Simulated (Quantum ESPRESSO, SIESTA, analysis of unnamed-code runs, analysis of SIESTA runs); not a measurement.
# Al_i (4-fold void) in AlAs (F-43m): levels and formation energies (SIESTA), part 3 of 3

Question: at which Fermi levels does Al_i (4-fold void) in AlAs (F-43m) change its charge? Model: a cell of 54 host atoms with 1 Al put in.

SIESTA 5.4.2; SIESTA numerical-orbital DFT, PBEsol, DZP basis, PseudoDojo 0.4.1 potentials converted to PSML; charged supercells in a uniform background, point-charge correction with alignment at far sites.

So far. Step 2 (Band edges): The gap at this level is 1.52 eV.

### Step 3. Relaxing each charge state (continued)

Level of this step: SIESTA numerical-orbital DFT, PBEsol, DZP basis, PseudoDojo 0.4.1 potentials converted to PSML; relaxation of all atoms of a defect supercell (SIESTA).

The states that were run, at 2×2×2 shifted by half a step, on 1 MPI rank of Intel Xeon Platinum 8259CL at 2.50GHz (Skylake/Cascade Lake), shared host:

```
charge  moment (μB)    outcome  structures computed  largest displacement of a host atom from its site (Å)  lowest empty less highest filled level (eV)
    +1            0  converged                    8                                                   0.17                                         1.06
    +3            0  converged                   10                                                   0.23                                         0.43
     0            1  converged                    8                                                   0.16                                         0.07
    +2            1  converged                    9                                                   0.20                                        -0.11
```

At charge +2 filled and empty levels, counted over both spins and all k-points, touch or overlap: the last carrier shares a level or a band, or the held moment keeps an electron of one spin above an empty level of the other.

Against the host's sites the lattice moves most at charge +3 (0.23 Å); the smallest move among the states is 0.16 Å.

### Step 4. Corrections and levels

A charged cell interacts with its images and the background. The point-charge term, screened by the static dielectric constant, takes that out, and the potential far from the defect is aligned with the host's. Chemical potentials: Al (fcc) and As (grey arsenic (A7)), run alike.

By state, in eV; the first energy still holds the atoms taken out or put in:

```
charge  moment (μB)  energy over the host, electrons at the valence top  point-charge term  potential shift at far sites  its spread  correction
     0            1                                             -59.514              0.000                             -           -       0.000
    +1            0                                             -61.331              0.153                        -0.073       0.019       0.081
    +2            1                                             -62.048              0.614                        -0.082       0.024       0.451
    +3            0                                             -62.599              1.381                        -0.090       0.027       1.109
```

Potentials at atomic sites for charge +1, some of the atoms; distances and the model charge refer to the site on which the defect was built:

```
atom  distance from that site (Å)  potential less the host's (eV)  point-charge model (eV)
 Al3                        2.614                          -0.259                   -0.144
As46                        2.872                          -0.187                   -0.107
Al25                        4.737                          -0.019                    0.023
Al13                        4.745                          -0.020                    0.023
Al41                        4.757                          -0.014                    0.024
As38                        4.943                          -0.012                    0.028
Al17                        6.196                          -0.051                    0.043
Al11                        6.204                          -0.061                    0.043
As32                        6.367                          -0.023                    0.049
 As6                        6.371                          -0.028                    0.049
Al23                        7.402                           0.017                    0.063
```

Over the charge states the far sites scatter by a standard deviation of up to 0.03 eV about the model once its mean shift is taken off, which is the uncertainty of the alignment.

Limit set by the element alone; other compounds of these elements are not counted. Chemical potentials from the elements' reference states: Al 0.00 eV, As -1.01 eV. Formation energies (Al-rich), with the Fermi level at the valence top and at the conduction bottom (gap 1.52 eV):

```
charge  at valence top (eV)  at conduction bottom (eV)  correction included (eV)
    +3                 1.58                       6.13                      1.11
    +2                 1.48                       4.51                      0.45
    +1                 1.82                       3.34                      0.08
     0                 3.56                       3.56                      0.00
```

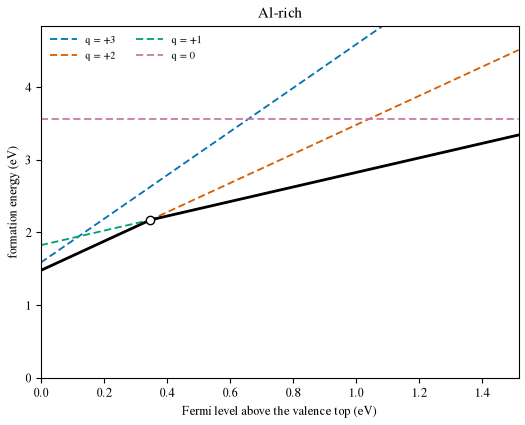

Formation energy against Fermi level; the thick line follows the lowest charge state and circles mark the transition levels.

Limit set by the element alone; other compounds of these elements are not counted. Chemical potentials from the elements' reference states: As 0.00 eV, Al -1.01 eV. Formation energy by charge state (As-rich; gap 1.52 eV):

```
charge  at valence top (eV)  at conduction bottom (eV)  correction included (eV)
    +3                 2.59                       7.14                      1.11
    +2                 2.48                       5.52                      0.45
    +1                 2.83                       4.35                      0.08
     0                 4.57                       4.57                      0.00
```

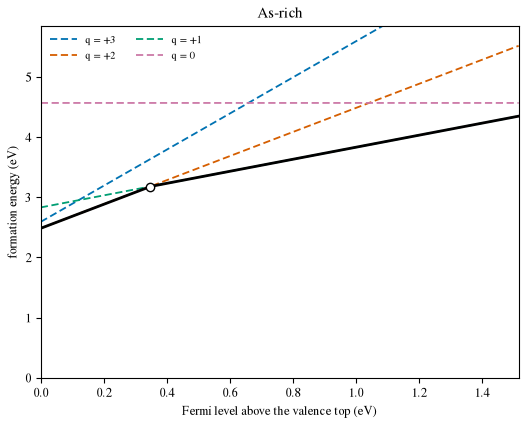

Formation energy against Fermi level; the thick line follows the lowest charge state and circles mark the transition levels.

So at this level: (+3/+2) at -0.11 eV (0.55 without the correction), (+2/+1) at 0.35 eV (0.72 without the correction) and (+1/0) at 1.74 eV (1.82 without the correction), in a gap of 1.52 eV. (+3/+2) and (+1/0) lie outside the gap, so the charge beyond is not the lowest at any Fermi level in the gap, within the error of the correction.

Charge transition levels, in eV, zero at the valence-band top of the host:

```
                    conduction bottom  valence top
Al_i (4-fold void)               1.52         0.00
```

```
                      level  energy (eV)
Al_i (4-fold void)  (+3/+2)        -0.11
Al_i (4-fold void)  (+2/+1)         0.35
Al_i (4-fold void)   (+1/0)         1.74
```

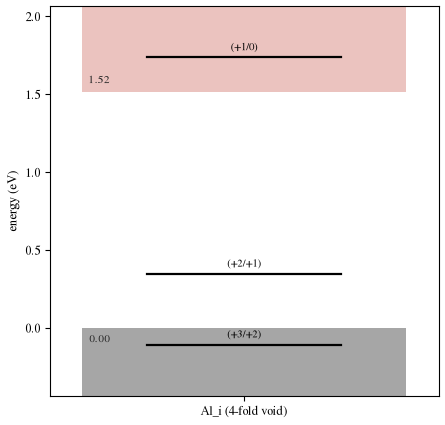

Charge transition levels. Shaded: valence and conduction bands.

### Step 5. Outcome

```yaml
gap_of_the_host_siesta_pbesol: 1.52 eV
level_plus_3_plus_2_siesta_pbesol_dzp_2x2x2: -0.11 eV above the valence top, near a band edge before or after the correction
level_plus_2_plus_1_siesta_pbesol_dzp_2x2x2: 0.35 eV above the valence top
```

**Reading.** At the level trusted most (SIESTA, PBEsol, DZP, 2×2×2) the charge changes at 0.35 eV (+2/+1) above the valence top, in a gap of 1.52 eV. Of the charges placed (0, +1, +2 and +3), the lowest changes at 0.35 eV (+2/+1) above the valence top, in a gap of 1.52 eV. (+3/+2) and (+1/0) reach a band edge before or after the correction; the carrier may then sit in a band, where the point-charge correction doesn't apply and the value depends on how these k-points fill the band, which is not corrected here. Only the charges 0, +1, +2 and +3 were placed; others may be stable too. Keep in mind: PBEsol makes the gap too small and tends to spread out bound carriers.

[Logs are printed without paths, hosts, clocks, repeated set-up lines and the standing remarks that a program may print on its own settings, such as how far it seeks lower states.]

[Hosts, paths, dates, database ids (printed as entryN), source tags and the programs' standing remarks are cut or masked in the printed files.]

[For some hosts the program warned that the k-mesh of the response run may be too coarse for force constants and the static dielectric constant; such warnings are not shown here.]

[Charge tables in the logs are Mulliken or Hirshfeld populations, whose sizes and signs can differ; where basis functions stand at a vacancy, SIESTA counts their charge against the missing atom's valence.]

[In relaxation paths of CP2K, step 0 can be the structure after the first move, since the trajectory file begins there, and the last row can be the final structure solved once more.]

[This study's Quantum ESPRESSO runs used version 7.5.]
